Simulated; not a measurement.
# Ge: energies, forces and stress near the listed structure, part 2 of 2

How do energy, forces, pressure and gap of Ge change under moves of single atoms, random distortions, further strains and shifts, swapped elements, distortions that keep the symmetry? Each case is one self-consistent run.

DFT PBE, scalar-relativistic, plane waves, PAW.

## Step 7: A change within the space group

What differs from the listed cell: strain xx, yy, zz, yz, xz, xy = -2.2, -2.2, -0.7, +0.0, +0.0, +0.0 %.

input.yaml reads:

```yaml
crystal:
  lattice:
    - [-2.5172073228, 2.5172073228, 1.3872814015]
    - [2.5172073228, -2.5172073228, 1.3872814015]
    - [2.5172073228, 2.5172073228, -1.3872814015]
  atoms:
    - { symbol: Ge, position: [0.25, 0.75, 0.5] }
    - { symbol: Ge, position: [0.5, 0.5, 0.0] }
basis:
  ecutwfc: 420
kpoints:
  mp_grid: { grid: [16, 16, 16] }
hamiltonian:
  xc: pbe
scf:
  occupations: { method: gaussian, width: 0.1 }
output:
  forces: true
  stress: true
  eigenvalues: true
```

The run is started by

```bash
dft run input.yaml --threads 1 --pin off --max-ram 1331MiB --backend cpu --events-out ev --progress --plain --runs-dir out
```

Standard output, shortened:

```text
Warning: RAYON_NUM_THREADS=1 ignored (pool sized by the plan → 1); use --threads N
[...]
Pseudopotentials: kind: paw
Pseudopotential: Ge, paw, valence charge 14, recommended cutoff 420 eV (normal), Ge.paw
Functional definition: PBE
[...]
Crystal: 2 atoms, lattice volume = 35.161 Å³
Basis set: ecut = 420 eV, 705 PW (Γ), exchange–correlation on 54×54×54 points (8 copies of the dense FFT grid, shifted against one another)
Bands: 18, of which v1, the nominal top of the filled ones, is band 14 counted from 1 (13 counted from 0)
Symmetry: 16 space group operations
Space group: I41/amd (ITA 141), of the structure as read, at distance tolerance 3.3e-5 Å
k-points: 349 of 4096
[...]
SCF iter   1: F=—  HF=-8589.434046 eV  |F-HF|=—  |Δ(HF+E_count)|=         —  Δρ=1.35e-3  dr2=3.53e-4  ethr=1.77e-3  ⟨swp⟩=5.1  Hψ=25734  notcnv=0
[...]
SCF iter   6: F=-8589.433769 eV  HF=-8589.433769 eV  |F-HF|=1.43e-9  |Δ(HF+E_count)|=   6.26e-8  Δρ=3.85e-6  dr2=3.86e-9  ethr=3.57e-10  ⟨swp⟩=4.3  Hψ=19508  notcnv=0
[...]
SCF converged after 6 iterations
Free energy (F): -8589.433769 eV
[...]
E sigma→0 (E₀):  -8589.432109 eV
Entropy (-TS):   -0.003320 eV (-1.660 meV/atom)
Fermi energy:    12.045147 eV
[...]
--- Forces (eV/Å), atoms counted from 1 ---
  atom   1  Ge    -0.00000000     0.00000000     0.00000000
  atom   2  Ge    -0.00000000     0.00000000     0.00000000
[...]
--- Stress (GPa, compression-positive) ---
        8.287697      -0.000000       0.000000
       -0.000000       8.287697       0.000000
       -0.000000       0.000000       7.261225
  P = ⅓ Tr σ = 7.9455 GPa (79.455 kbar)
--- Band table (eV; the first three rows and the last of 349) ---
  k-point 0: bands = ["-12.7907", "-12.7259", "-12.7055", "-12.6899", "-12.5791", "-12.5791", "-12.5709", "-12.5709", "-12.4936", "-12.4162", "-1.7486", "8.3336", "9.5972", "9.5972", "15.2444", "20.1257", "20.1257", "20.3114"]
[...]
```

It took 11 s on 1 thread of an Arm CPU, shared host; peak memory 0.44 GiB.

## Step 8: A change within a subgroup

What differs from the listed cell: strain xx, yy, zz, yz, xz, xy = -5.5, -4.2, -1.8, +0.0, +0.0, +0.0 %; atoms moved by 0.06 Å root mean square, at most 0.06 Å.

input.yaml reads:

```yaml
crystal:
  lattice:
    - [-2.4341027946, 2.4671849875, 1.3721055002]
    - [2.4341027946, -2.4671849875, 1.3721055002]
    - [2.4341027946, 2.4671849875, -1.3721055002]
  atoms:
    - { symbol: Ge, position: [0.2714682472, 0.7714682472, 0.5] }
    - { symbol: Ge, position: [0.4785317528, 0.4785317528, 0.0] }
basis:
  ecutwfc: 420
kpoints:
  mp_grid: { grid: [16, 16, 16] }
hamiltonian:
  xc: pbe
scf:
  occupations: { method: gaussian, width: 0.1 }
output:
  forces: true
  stress: true
  eigenvalues: true
  populations: true
```

The run is started by

```bash
dft run input.yaml --threads 1 --pin off --max-ram 1331MiB --backend cpu --events-out ev --progress --plain --runs-dir out
```

Standard output, shortened:

```text
Warning: RAYON_NUM_THREADS=1 ignored (pool sized by the plan → 1); use --threads N
[...]
[... 3 set-up lines as earlier in the session ...]
[...]
Crystal: 2 atoms, lattice volume = 32.960 Å³
Basis set: ecut = 420 eV, 637 PW (Γ), exchange–correlation on 50×50×50 points (8 copies of the dense FFT grid, shifted against one another)
Bands: 18, of which v1, the nominal top of the filled ones, is band 14 counted from 1 (13 counted from 0)
Symmetry: 8 space group operations
Space group: Imma (ITA 74), of the structure as read, at distance tolerance 3.2e-5 Å
k-points: 621 of 4096
[...]
SCF iter   1: F=—  HF=-8589.254202 eV  |F-HF|=—  |Δ(HF+E_count)|=         —  Δρ=1.41e-3  dr2=2.77e-4  ethr=1.77e-3  ⟨swp⟩=5.1  Hψ=46007  notcnv=0
[...]
SCF iter   6: F=-8589.254047 eV  HF=-8589.254047 eV  |F-HF|=1.90e-8  |Δ(HF+E_count)|=   3.82e-8  Δρ=7.83e-6  dr2=9.19e-9  ethr=3.57e-10  ⟨swp⟩=4.4  Hψ=40517  notcnv=0
[...]
SCF converged after 6 iterations
Free energy (F): -8589.254047 eV
[...]
E sigma→0 (E₀):  -8589.252238 eV
Entropy (-TS):   -0.003619 eV (-1.809 meV/atom)
Fermi energy:    13.125970 eV
[...]
--- Forces (eV/Å), atoms counted from 1 ---
  atom   1  Ge     0.00000000     0.00000000    -0.16567058
  atom   2  Ge     0.00000000     0.00000000     0.16567058
[...]
--- Stress (GPa, compression-positive) ---
       21.380288       0.000000       0.000000
        0.000000      12.534509       0.000000
        0.000000       0.000000      13.287204
  P = ⅓ Tr σ = 15.7340 GPa (157.340 kbar)
--- Band table (eV; the first three rows and the last of 621) ---
  k-point 0: bands = ["-11.8254", "-11.7161", "-11.7117", "-11.6771", "-11.5792", "-11.5670", "-11.5304", "-11.5278", "-11.4474", "-11.3530", "-1.2752", "9.8790", "10.3890", "10.7373", "16.2465", "21.3597", "21.6606", "21.8228"]
[...]
--- Löwdin populations: 2 sites ---
  site symbol       q [e]
     0     Ge     13.9725
     1     Ge     13.9725
  spilling = 0.001961 (of n_electrons = 28.000000)
```

Run time: 26 s. Hardware: 1 thread of an Arm CPU, shared host; peak memory 0.53 GiB.

Per atom:

| atom | Löwdin electrons |
| --- | --- |
| Ge1 | 13.97 |
| Ge2 | 13.97 |

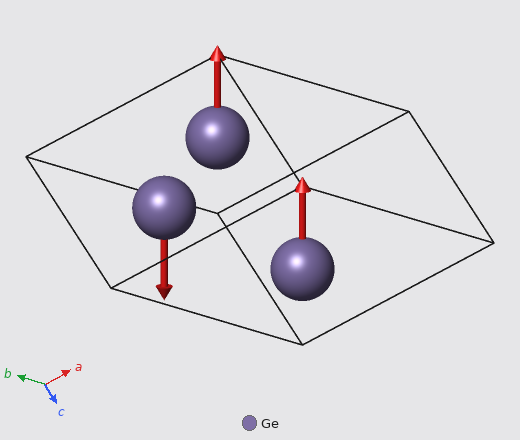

The distorted cell with the forces as red arrows; the longest stands for 0.17 eV/Å.

## Step 9: A distortion of lower symmetry

What differs from the listed cell: strain xx, yy, zz, yz, xz, xy = +1.4, +1.4, +0.7, +0.5, +0.5, +1.0 %; atoms moved by 0.06 Å root mean square, at most 0.06 Å.

input.yaml reads:

```yaml
crystal:
  lattice:
    - [-2.5784309583, 2.591762275, 1.4068312044]
    - [2.591762275, -2.5784309583, 1.4068312044]
    - [2.6299207527, 2.6299207527, -1.3822705725]
  atoms:
    - { symbol: Ge, position: [0.2582397701, 0.7417602299, 0.5] }
    - { symbol: Ge, position: [0.4917602299, 0.5082397701, 0.0] }
basis:
  ecutwfc: 420
kpoints:
  mp_grid: { grid: [14, 14, 10] }
hamiltonian:
  xc: pbe
scf:
  occupations: { method: gaussian, width: 0.1 }
output:
  forces: true
  stress: true
  eigenvalues: true
```

The run is started by

```bash
dft run input.yaml --threads 1 --pin off --max-ram 1331MiB --backend cpu --events-out ev --progress --plain --runs-dir out
```

Standard output, shortened:

```text
Warning: RAYON_NUM_THREADS=1 ignored (pool sized by the plan → 1); use --threads N
[...]
[... 3 set-up lines as earlier in the session ...]
[...]
Crystal: 2 atoms, lattice volume = 38.353 Å³
Basis set: ecut = 420 eV, 761 PW (Γ), exchange–correlation on 54×54×54 points (8 copies of the dense FFT grid, shifted against one another)
Bands: 18, of which v1, the nominal top of the filled ones, is band 14 counted from 1 (13 counted from 0)
[... 1 set-up line as earlier in the session ...]
Space group: C2/c (ITA 15), of the structure as read, at distance tolerance 3.4e-5 Å
k-points: 534 of 1960
[...]
SCF iter   1: F=—  HF=-8589.475864 eV  |F-HF|=—  |Δ(HF+E_count)|=         —  Δρ=1.28e-3  dr2=3.68e-4  ethr=1.77e-3  ⟨swp⟩=5.1  Hψ=39340  notcnv=0
[...]
SCF iter   6: F=-8589.475583 eV  HF=-8589.475583 eV  |F-HF|=3.58e-9  |Δ(HF+E_count)|=   2.38e-7  Δρ=4.79e-6  dr2=7.08e-9  ethr=3.57e-10  ⟨swp⟩=5.2  Hψ=37609  notcnv=0
[...]
SCF converged after 6 iterations
Free energy (F): -8589.475583 eV
[...]
E sigma→0 (E₀):  -8589.473795 eV
Entropy (-TS):   -0.003577 eV (-1.789 meV/atom)
Fermi energy:    10.629318 eV
[...]
--- Forces (eV/Å), atoms counted from 1 ---
  atom   1  Ge     0.30320172    -0.30320172     0.00000000
  atom   2  Ge    -0.30320172     0.30320172     0.00000000
[...]
--- Stress (GPa, compression-positive) ---
        0.624592      -0.902386      -0.607252
       -0.902386       0.624592      -0.607252
       -0.607251      -0.607251       1.451023
  P = ⅓ Tr σ = 0.9001 GPa (9.001 kbar)
--- Band table (eV; the first three rows and the last of 534) ---
  k-point 0: bands = ["-14.0578", "-14.0247", "-13.9923", "-13.9859", "-13.8914", "-13.8895", "-13.8869", "-13.8834", "-13.8290", "-13.7644", "-2.3744", "6.4042", "8.1901", "8.5998", "13.8976", "18.0247", "18.0411", "18.6806"]
[...]
```

Run time: 22 s. Hardware: 1 thread of an Arm CPU, shared host; peak memory 0.54 GiB.

## Step 10: A random distortion, cell strained

The change: strain xx, yy, zz, yz, xz, xy = +0.2, -3.5, -2.1, +1.1, +0.3, +1.6 %; atoms moved by 0.03 Å root mean square, at most 0.03 Å.

input.yaml reads:

```yaml
crystal:
  lattice:
    - [-2.5359890419, 2.4585108512, 1.3890328328]
    - [2.5434791737, -2.4287459619, 1.3479954667]
    - [2.6157982232, 2.5085551432, -1.3341962018]
  atoms:
    - { symbol: Ge, position: [0.2589700119, 0.7552605389, 0.496877051] }
    - { symbol: Ge, position: [0.4910299881, 0.4947394611, 0.003122949] }
basis:
  ecutwfc: 420
kpoints:
  mp_grid: { grid: [16, 16, 10] }
hamiltonian:
  xc: pbe
scf:
  occupations: { method: gaussian, width: 0.1 }
output:
  forces: true
  stress: true
  eigenvalues: true
```

The run is started by

```bash
dft run input.yaml --threads 1 --pin off --max-ram 1331MiB --backend cpu --events-out ev --progress --plain --runs-dir out
```

Standard output, shortened:

```text
Warning: RAYON_NUM_THREADS=1 ignored (pool sized by the plan → 1); use --threads N
[...]
[... 3 set-up lines as earlier in the session ...]
[...]
Crystal: 2 atoms, lattice volume = 35.057 Å³
Basis set: ecut = 420 eV, 695 PW (Γ), exchange–correlation on 54×54×54 points (8 copies of the dense FFT grid, shifted against one another)
Bands: 18, of which v1, the nominal top of the filled ones, is band 14 counted from 1 (13 counted from 0)
Symmetry: 2 space group operations
Space group: P-1 (ITA 2), of the structure as read, at distance tolerance 3.3e-5 Å
k-points: 1284 of 2560
[...]
SCF iter   1: F=—  HF=-8589.406154 eV  |F-HF|=—  |Δ(HF+E_count)|=         —  Δρ=1.26e-3  dr2=2.69e-4  ethr=1.77e-3  ⟨swp⟩=5.1  Hψ=94184  notcnv=0
[...]
SCF iter   6: F=-8589.405917 eV  HF=-8589.405917 eV  |F-HF|=1.31e-9  |Δ(HF+E_count)|=   9.09e-8  Δρ=4.24e-6  dr2=4.97e-9  ethr=3.57e-10  ⟨swp⟩=4.3  Hψ=71709  notcnv=0
[...]
SCF converged after 6 iterations
Free energy (F): -8589.405917 eV
[...]
E sigma→0 (E₀):  -8589.404156 eV
Entropy (-TS):   -0.003523 eV (-1.762 meV/atom)
Fermi energy:    12.083362 eV
[...]
--- Forces (eV/Å), atoms counted from 1 ---
  atom   1  Ge     0.13604327    -0.06157076     0.07551256
  atom   2  Ge    -0.13604327     0.06157076    -0.07551256
[...]
--- Stress (GPa, compression-positive) ---
        5.394111      -1.866169      -0.105966
       -1.866169      11.146579      -1.279672
       -0.105966      -1.279672       8.697676
  P = ⅓ Tr σ = 8.4128 GPa (84.128 kbar)
--- Band table (eV; the first three rows and the last of 1284) ---
  k-point 0: bands = ["-12.7427", "-12.6922", "-12.6605", "-12.6569", "-12.5413", "-12.5264", "-12.5187", "-12.5169", "-12.4524", "-12.3759", "-1.7346", "8.1358", "9.1708", "9.9489", "15.2378", "19.2978", "20.6835", "20.7458"]
[...]
```

Wall time 43 s (1 thread of an Arm CPU, shared host); peak memory 0.84 GiB.

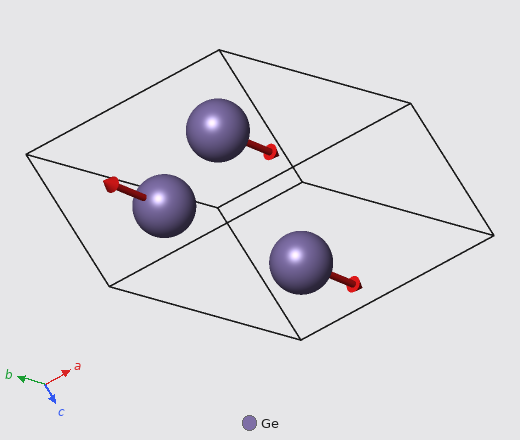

The distorted cell with the forces as red arrows; the longest stands for 0.17 eV/Å.

## Step 11: Summary of results

What follows sums up all 2 parts.

| step | case | energy (meV/atom) | pressure (GPa) | largest force (eV/Å) | gap on the mesh (eV) |
| --- | --- | --- | --- | --- | --- |
| 3 | substitution of an element, cell strained: Ge → Si | n/a | -0.6 | 0.00 | 0.00 |
| 4 | a single atom displaced | +0.0 | 3.1 | 0.18 | 0.00 |
| 5 | a distortion that keeps the symmetry | +10.0* | -4.0 | 0.00 | 0.00 |
| 6 | a change within the space group | +11.1* | 4.2 | 0.00 | 0.00 |
| 7 | a change within the space group | +25.5* | 7.9 | 0.00 | 0.00 |
| 8 | a change within a subgroup | +115.5* | 15.7 | 0.17 | 0.00 |
| 9 | a distortion of lower symmetry | +4.7* | 0.9 | 0.43 | 0.00 |
| 10 | a random distortion, cell strained | +39.5* | 8.4 | 0.17 | 0.00 |

Energies are counted from step 4, with the smearing taken to zero; a star marks another k mesh, which can shift energies by itself, so starred rows don't rank against the others. Other atoms or functionals have another zero of energy (n/a). A gap of 0.00 means none on the mesh at this level.

**Reading.** Among the distorted cells of the listed formula and level the largest force, 0.43 eV/Å, comes in step 9, shared by 2 atoms. The pressure is 15.7 GPa in the smallest cell and -4.0 GPa in the largest; between them shape and moved atoms count too. The distorted cells of the listed formula and level show no gap on the mesh.
